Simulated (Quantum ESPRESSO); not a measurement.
## HfS2 (P-3m1): functionals and potentials for phonons

Aim: how far do the phonons of HfS2 (P-3m1) hang on the functional and the potentials?

Main program and level: Quantum ESPRESSO 7.5; DFT LDA, scalar-relativistic, plane waves, PseudoDojo norm-conserving pseudopotentials.

**Measured values to reproduce.**

“Stress-Tuned Optical Transitions in Layered 1T-MX2 (M=Hf, Zr, Sn; X=S, Se) Crystals” (2022, pmc:9565717) quotes from earlier work for HfS2, 1T layered (bulk crystal): lattice constant a (a, quoted experimental value) 3.63 Å [Literature value; measurement temperature not stated.]; lattice constant c (c, quoted experimental value) 5.86 Å [Literature value; measurement temperature not stated.].

“Stress-Tuned Optical Transitions in Layered 1T-MX2 (M= Hf, Zr, Sn; X= S, Se) Crystals” (2022, arxiv:2210.12074) quotes from earlier work for HfS2, 1T octahedral layered (bulk crystal): band gap (fundamental indirect gap, quoted from earlier experiment) 1.96 eV [Literature value; other experiments cited in the same table give 1.80 and 1.87 eV.].

For HfS2, 1T (CVT-grown single crystal with iodine transport agent, 300 K), “The effect of temperature and excitation energy on Raman scattering in bulk HfS2” (2022, arxiv:2212.05924) gives, by Raman scattering, 1.96 eV excitation: Raman mode (Eg (in-plane) at Gamma) 260.8 cm⁻¹; Raman mode (A1g (out-of-plane) at Gamma) 337.4 cm⁻¹.

**1. Starting point**

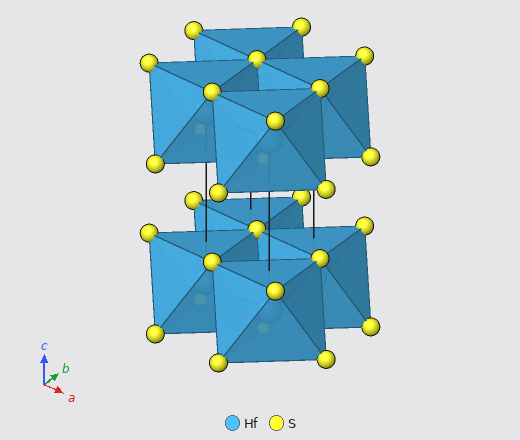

Start, viewed from a free direction; hafnium blue, sulfur yellow. Some periodic images of atoms are drawn too.

Coordinates:

```
Hf S
1.0
     3.63966    0.00000    0.00000
    -1.81983    3.15204    0.00000
     0.00000    0.00000    6.05556
Hf S
1 2
Direct
  0.00000 0.00000 0.00000
  0.66667 0.33333 0.76395
  0.33333 0.66667 0.23605
```

**2. A first look**

Before anything dear is run, a loose run with smearing shows whether this is a metal and how far the cell is from rest.

The input, probe.in:

```
 &control
    calculation='scf',
    prefix='x',
    outdir='./tmp',
    pseudo_dir='./pseudo',
    tprnfor=.true.,
    tstress=.true.,
    verbosity='high',
 /
 &system
    ibrav=4,
    celldm(1)=6.87796849,
    celldm(3)=1.66376956,
    nat=3,
    ntyp=2,
    ecutwfc=58.0,
    occupations='smearing',
    smearing='gaussian',
    degauss=0.01,
 /
 &electrons
    conv_thr=1.0d-07,
    mixing_beta=0.7,
    electron_maxstep=100,
 /
ATOMIC_SPECIES
 Hf    178.4900  Hf.upf
 S      32.0600  S.upf
ATOMIC_POSITIONS crystal
 Hf     0.000000000   0.000000000   0.000000000
 S      0.666666670   0.333333330   0.763952050
 S      0.333333330   0.666666670   0.236047950
K_POINTS automatic
 6 6 4 0 0 0
```

Started as:

```console
$ OMP_NUM_THREADS=1 mpirun -n 4 pw.x -nk 4 -in probe.in > probe.out
```

Log:

```text
[banners, grids, parts of the stress and lines that vanish by symmetry left out]
Program PWSCF v.7.5
     bravais-lattice index     =            4
     lattice parameter (alat)  =       6.8780  a.u.
[...]
kinetic-energy cutoff     =      58.0000  Ry
     charge density cutoff     =     232.0000  Ry
     scf convergence threshold =      1.0E-07
[...]
Exchange-correlation= SLA  PW   NOGX NOGC
                           (   1   4   0   0   0   0   0)
[...]
12 Sym. Ops., with inversion, found
[...]
(     0          1          0      )
                  (     0          0          1      )
[...]
(  0.0000000  1.0000000  0.0000000 )
                  (  0.0000000  0.0000000  1.0000000 )
[...]
(    -1         -1          0      )
                  (     0          0         -1      )
[...]
(    -1          0          0      )
                  (     0          0          1      )
[...]
( -0.8660254 -0.5000000  0.0000000 )
                  (  0.0000000  0.0000000  1.0000000 )
[...]
number of k points=    24  Gaussian smearing, width (Ry)=  0.0100
[...]
End of self-consistent calculation
[...]
the Fermi energy is     6.9930 ev
!    total energy              =    -157.47631877 Ry
[...]
convergence has been achieved in   8 iterations
[...]
atom    1 type  1   force =     0.00000000    0.00000000    0.00000000
     atom    2 type  2   force =     0.00000000    0.00000000    0.01198707
     atom    3 type  2   force =    -0.00000000    0.00000000   -0.01198707
[...]
Total force =     0.016952     Total SCF correction =     0.000301
[...]
total   stress  (Ry/bohr**3)                   (kbar)     P=      -45.36
[...]
XML data file, charge density, pseudopotentials, collected wavefunctions

   JOB DONE.
```

The job ended after 9.9 s (4 MPI ranks of Intel Xeon at 2.70GHz, shared host; 38 s of CPU time).

Read from the output:

* volume per atom: 23.16 Å³
* pressure: -4.536 GPa
* gap on the k-mesh: 1.072 eV

A gap of 1.1 eV opens on this mesh, so the crystal is taken as an insulator; the start stands at -4.5 GPa.

**3. Relaxation**

The relaxation runs at a cutoff a fifth above that of the response, since stress converges more slowly with the basis than frequencies do. Forces and stress are brought to rest with tight thresholds.

The input, relax.in:

```
 &control
    calculation='vc-relax',
    prefix='x',
    outdir='./tmp',
    pseudo_dir='./pseudo',
    tprnfor=.true.,
    tstress=.true.,
    forc_conv_thr=2.0d-05,
    etot_conv_thr=1.0d-07,
    nstep=40,
 /
 &system
    ibrav=4,
    celldm(1)=6.87796849,
    celldm(3)=1.66376956,
    nat=3,
    ntyp=2,
    ecutwfc=70,
    occupations='fixed',
    nbnd=14,
 /
 &electrons
    conv_thr=1.0d-11,
    mixing_beta=0.7,
    electron_maxstep=100,
 /
 &ions
 /
 &cell
    press_conv_thr=0.2,
 /
ATOMIC_SPECIES
 Hf    178.4900  Hf.upf
 S      32.0600  S.upf
ATOMIC_POSITIONS crystal
 Hf     0.000000000   0.000000000   0.000000000
 S      0.666666670   0.333333330   0.763952050
 S      0.333333330   0.666666670   0.236047950
K_POINTS automatic
 9 9 4 0 0 0
```

Started as:

```console
$ OMP_NUM_THREADS=1 mpirun -n 4 pw.x -nk 4 -in relax.in > relax.out
```

Log:

```text
[banners, grids, parts of the stress and lines that vanish by symmetry left out]
[banner, memory and clock lines left out]
Program PWSCF v.7.5

[...]
kinetic-energy cutoff     =      70.0000  Ry
     charge density cutoff     =     280.0000  Ry
     scf convergence threshold =      1.0E-11
[...]
energy convergence thresh.=      1.0E-07
     force convergence thresh. =      2.0E-05
     press convergence thresh. =      2.0E-01
     Exchange-correlation= SLA  PW   NOGX NOGC
                           (   1   4   0   0   0   0   0)
[...]
12 Sym. Ops., with inversion, found
[...]
number of k points=    43
[...]
End of self-consistent calculation
[...]
highest occupied, lowest unoccupied level (ev):     6.4794    7.5530
!    total energy              =    -157.47717763 Ry
[...]
convergence has been achieved in  14 iterations
[...]
atom    1 type  1   force =     0.00000000    0.00000000    0.00000000
     atom    2 type  2   force =     0.00000000    0.00000000    0.01172988
     atom    3 type  2   force =     0.00000000    0.00000000   -0.01172988
     Total force =     0.016589     Total SCF correction =     0.000004
[...]
total   stress  (Ry/bohr**3)                   (kbar)     P=      -46.06
[...]
number of bfgs steps    =   0
[...]
CELL_PARAMETERS (alat=  6.87796849)
[...]
ATOMIC_POSITIONS (crystal)
Hf               0.0000000000        0.0000000000        0.0000000000
S                0.6666666700        0.3333333300        0.7649770883
S                0.3333333300        0.6666666700        0.2350229117
[...]
New effective cutoffs (rho, wfc):  284.66   71.25
[...]
End of self-consistent calculation
[...]
highest occupied, lowest unoccupied level (ev):     6.7592    7.8209
!    total energy              =    -157.47991404 Ry
[...]
convergence has been achieved in  13 iterations
[...]
atom    1 type  1   force =     0.00000000    0.00000000    0.00000000
     atom    2 type  2   force =     0.00000000    0.00000000   -0.00171103
     atom    3 type  2   force =    -0.00000000   -0.00000000    0.00171103
     Total force =     0.002420     Total SCF correction =     0.000000
[...]
total   stress  (Ry/bohr**3)                   (kbar)     P=      -20.83
[...]
number of bfgs steps    =   1
[...]
CELL_PARAMETERS (alat=  6.87796849)
[...]
ATOMIC_POSITIONS (crystal)
Hf               0.0000000000        0.0000000000        0.0000000000
[...]
New effective cutoffs (rho, wfc):  289.33   72.42
[...]
End of self-consistent calculation
[...]
highest occupied, lowest unoccupied level (ev):     7.0249    8.0334
!    total energy              =    -157.48072841 Ry
[...]
convergence has been achieved in  12 iterations
[...]
atom    1 type  1   force =    -0.00000000    0.00000000   -0.00000000
     atom    2 type  2   force =     0.00000000    0.00000000   -0.01054240
     atom    3 type  2   force =    -0.00000000    0.00000000    0.01054240
     Total force =     0.014909     Total SCF correction =     0.000002
[...]
total   stress  (Ry/bohr**3)                   (kbar)     P=       -0.97
[...]
number of bfgs steps    =   2
[...]
CELL_PARAMETERS (alat=  6.87796849)
[...]
ATOMIC_POSITIONS (crystal)
[...]
number of bfgs steps    =  10
[...]
highest occupied, lowest unoccupied level (ev):     8.3898    8.9929
!    total energy              =    -157.48291837 Ry
[...]
convergence has been achieved in  10 iterations
[...]
Total force =     0.004419     Total SCF correction =     0.000000
[...]
total   stress  (Ry/bohr**3)                   (kbar)     P=       -0.93
[...]
number of bfgs steps    =  11
[...]
highest occupied, lowest unoccupied level (ev):     8.3171    8.9516
!    total energy              =    -157.48297119 Ry
[...]
convergence has been achieved in   8 iterations
[...]
Total force =     0.002058     Total SCF correction =     0.000006
[...]
total   stress  (Ry/bohr**3)                   (kbar)     P=       -1.08
[...]
number of bfgs steps    =  12
[...]
New effective cutoffs (rho, wfc):  317.12   79.50
[...]
highest occupied, lowest unoccupied level (ev):     8.2761    8.9302
!    total energy              =    -157.48298082 Ry
[...]
convergence has been achieved in  10 iterations
[...]
atom    2 type  2   force =    -0.00000000   -0.00000000    0.00012015
     atom    3 type  2   force =     0.00000000    0.00000000   -0.00012015
     Total force =     0.000170     Total SCF correction =     0.000001
[...]
total   stress  (Ry/bohr**3)                   (kbar)     P=       -0.24
[...]
number of bfgs steps    =  13
[...]
CELL_PARAMETERS (alat=  6.87796849)
[...]
ATOMIC_POSITIONS (crystal)
[...]
New effective cutoffs (rho, wfc):  317.10   79.49
[...]
End of self-consistent calculation
[...]
highest occupied, lowest unoccupied level (ev):     8.2764    8.9310
!    total energy              =    -157.48298090 Ry
[...]
convergence has been achieved in   8 iterations
[...]
atom    1 type  1   force =    -0.00000000   -0.00000000   -0.00000000
     atom    2 type  2   force =    -0.00000000   -0.00000000    0.00001038
     atom    3 type  2   force =     0.00000000   -0.00000000   -0.00001038
     Total force =     0.000015     Total SCF correction =     0.000001
[...]
total   stress  (Ry/bohr**3)                   (kbar)     P=       -0.04
[...]
bfgs converged in  15 scf cycles and  14 bfgs steps
[...]
End of BFGS Geometry Optimization
     Final enthalpy           =    -157.4829809029 Ry
     File ./tmp/x.bfgs deleted, as requested
[...]
CELL_PARAMETERS (alat=  6.87796849)
[...]
ATOMIC_POSITIONS (crystal)
[...]
S                0.6666666700        0.3333333300        0.7459948553
S                0.3333333300        0.6666666700        0.2540051447
[...]
Final scf calculation at the relaxed structure.
[...]
kinetic-energy cutoff     =      70.0000  Ry
     charge density cutoff     =     280.0000  Ry
     scf convergence threshold =      6.0E-13
[...]
press convergence thresh. =      2.0E-01
     Exchange-correlation= SLA  PW   NOGX NOGC
                           (   1   4   0   0   0   0   0)
[...]
12 Sym. Ops., with inversion, found
[...]
number of k points=    43
[...]
c_bands:  1 eigenvalues not converged
     c_bands:  1 eigenvalues not converged
[...]
End of self-consistent calculation
[...]
highest occupied, lowest unoccupied level (ev):     8.2764    8.9310
!    total energy              =    -157.48296966 Ry
[...]
convergence has been achieved in  19 iterations
[...]
atom    1 type  1   force =     0.00000000    0.00000000    0.00000000
     atom    2 type  2   force =     0.00000000   -0.00000000    0.00000999
     atom    3 type  2   force =    -0.00000000   -0.00000000   -0.00000999
     Total force =     0.000014     Total SCF correction =     0.000002
[...]
total   stress  (Ry/bohr**3)                   (kbar)     P=       -0.06
[...]
XML data file, charge density, pseudopotentials, collected wavefunctions
```

Elapsed: 4.3 min, on 4 MPI ranks; 17 min of CPU time.

Relaxation path:

| step | energy less that of the first step (eV) | largest force (eV/Å) | pressure (GPa) | volume (Å³) |
| --- | --- | --- | --- | --- |
| 1 | 0.0000 | 0.3016 | -4.61 | 69.47 |
| 2 | -0.0372 | 0.0440 | -2.08 | 67.85 |
| 3 | -0.0483 | 0.2711 | -0.10 | 66.51 |
| 4 | -0.0518 | 0.2585 | 0.13 | 66.14 |
| 5 | -0.0557 | 0.2025 | 0.13 | 65.80 |
| 6 | -0.0594 | 0.1117 | 0.01 | 65.35 |
| 7 | -0.0617 | 0.0175 | -0.15 | 64.83 |
| 8 | -0.0636 | 0.0280 | -0.24 | 64.42 |
| 9 | -0.0669 | 0.0671 | -0.30 | 63.83 |
| 10 | -0.0713 | 0.0960 | -0.30 | 63.05 |
| 11 | -0.0761 | 0.1089 | -0.19 | 62.01 |
| 12 | -0.0781 | 0.0803 | -0.09 | 61.54 |
| 13 | -0.0788 | 0.0374 | -0.11 | 61.80 |
| 14 | -0.0790 | 0.0031 | -0.02 | 61.93 |
| 15 | -0.0790 | 0.0003 | 0.00 | 61.92 |
| 16 | -0.0788 | 0.0003 | -0.01 | 61.92 |

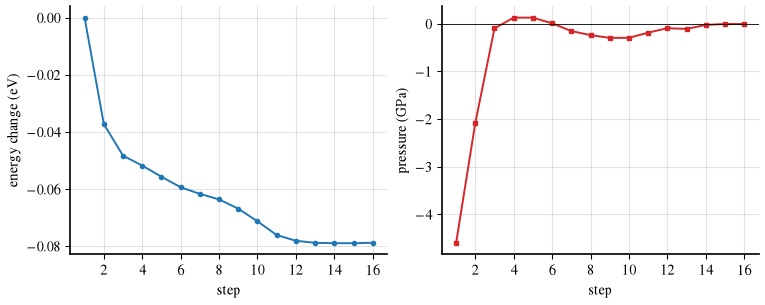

Energy and pressure along the relaxation.

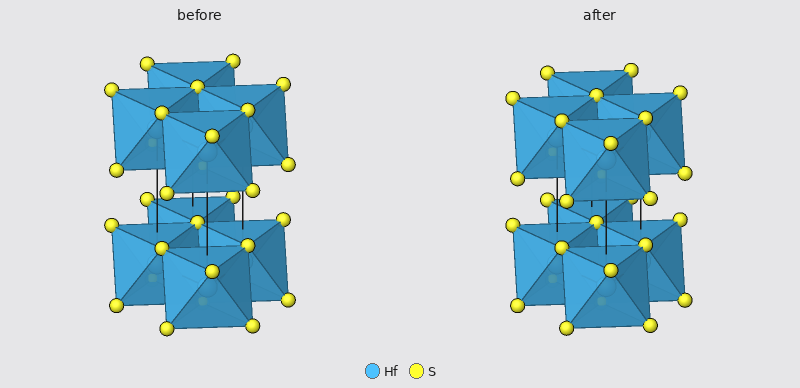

The structure before and after the relaxation, drawn at the same scale.

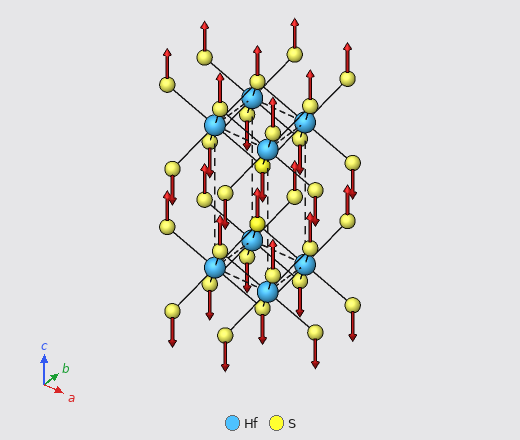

Displacements in the relaxation, exaggerated, measured against the changing cell; the longest in the cell stands for 0.10 Å. Some periodic images of atoms are drawn too.

| conventional cell, symmetrised | before | after | change |
| --- | --- | --- | --- |
| a (Å) | 3.640 | 3.549 | -2.5 % |
| b (Å) | 3.640 | 3.549 | -2.5 % |
| c (Å) | 6.056 | 5.675 | -6.3 % |
| volume (Å³/atom) | 23.16 | 20.64 | -10.9 % |

The atoms that moved most (Å, as changes of fractional coordinates times the final cell):

| atom | dx | dy | dz | length |
| --- | --- | --- | --- | --- |
| S2 | 0.000 | 0.000 | -0.102 | 0.102 |
| S3 | 0.000 | 0.000 | 0.102 | 0.102 |

The relaxed structure:

```
Hf S
1.0
     3.54950    0.00000    0.00000
    -1.77475    3.07396    0.00000
     0.00000    0.00000    5.67529
Hf S
1 2
Direct
  0.00000 0.00000 0.00000
  0.66667 0.33333 0.74599
  0.33333 0.66667 0.25401
```

The last row of the table of steps is pw.x's closing run on a basis chosen anew for the final cell, so its energy can jump.

This step gave:

| Property | Result |
| --- | --- |
| volume per atom | 20.64 Å³ |
| pressure | -0.005667 GPa |
| gap on the k-mesh | 0.6546 eV |

The volume changes by -10.9 % from the cell with which this run began.

**4. Ground state**

The response is built on this ground state, so it is converged far tighter than an energy would need. With a gap, occupations are fixed, which also allows the response to an electric field.

The input, scf.in:

```
 &control
    calculation='scf',
    prefix='x',
    outdir='./tmp',
    pseudo_dir='./pseudo',
    tprnfor=.true.,
    tstress=.true.,
 /
 &system
    ibrav=4,
    celldm(1)=6.70757895,
    celldm(3)=1.59890053,
    nat=3,
    ntyp=2,
    ecutwfc=58.0,
    occupations='fixed',
    nbnd=14,
 /
 &electrons
    conv_thr=1.0d-12,
    mixing_beta=0.7,
    electron_maxstep=100,
 /
ATOMIC_SPECIES
 Hf    178.4900  Hf.upf
 S      32.0600  S.upf
ATOMIC_POSITIONS crystal
 Hf     0.000000000   0.000000000   0.000000000
 S      0.666666667   0.333333333   0.745994855
 S      0.333333333   0.666666667   0.254005145
K_POINTS automatic
 9 9 4 0 0 0
```

Started as:

```console
$ OMP_NUM_THREADS=1 mpirun -n 4 pw.x -nk 4 -in scf.in > scf.out
```

Log:

```text
[banners, grids, parts of the stress and lines that vanish by symmetry left out]
[banner, memory and clock lines left out]
Program PWSCF v.7.5

[...]
kinetic-energy cutoff     =      58.0000  Ry
     charge density cutoff     =     232.0000  Ry
     scf convergence threshold =      1.0E-12
[...]
Exchange-correlation= SLA  PW   NOGX NOGC
                           (   1   4   0   0   0   0   0)
[...]
12 Sym. Ops., with inversion, found
[...]
number of k points=    43
[...]
End of self-consistent calculation
[...]
highest occupied, lowest unoccupied level (ev):     8.2765    8.9310
!    total energy              =    -157.48292663 Ry
[...]
convergence has been achieved in  15 iterations
[...]
atom    1 type  1   force =     0.00000000    0.00000000    0.00000000
     atom    2 type  2   force =     0.00000000    0.00000000    0.00000621
     atom    3 type  2   force =     0.00000000    0.00000000   -0.00000621
     Total force =     0.000009     Total SCF correction =     0.000001
[...]
total   stress  (Ry/bohr**3)                   (kbar)     P=       -0.08
[...]
XML data file, charge density, pseudopotentials, collected wavefunctions
```

The job ended after 23 s (4 MPI ranks).

Numbers from this step:

| Item | Value |
| --- | --- |
| pressure | -0.007667 GPa |
| gap on the k-mesh | 0.6545 eV |

The cell stands at -0.0077 GPa, close enough for phonons.

[end of part 1 of 5]

[Host names and launcher messages were left out of these logs when they were recorded.]

[Logs are printed without paths, hosts, clocks, repeated set-up lines and the standing remarks that a program may print on its own settings, such as how far it seeks lower states.]

[Hosts, paths, dates, database ids (printed as entryN), source tags and the programs' standing remarks are cut or masked in the printed files.]
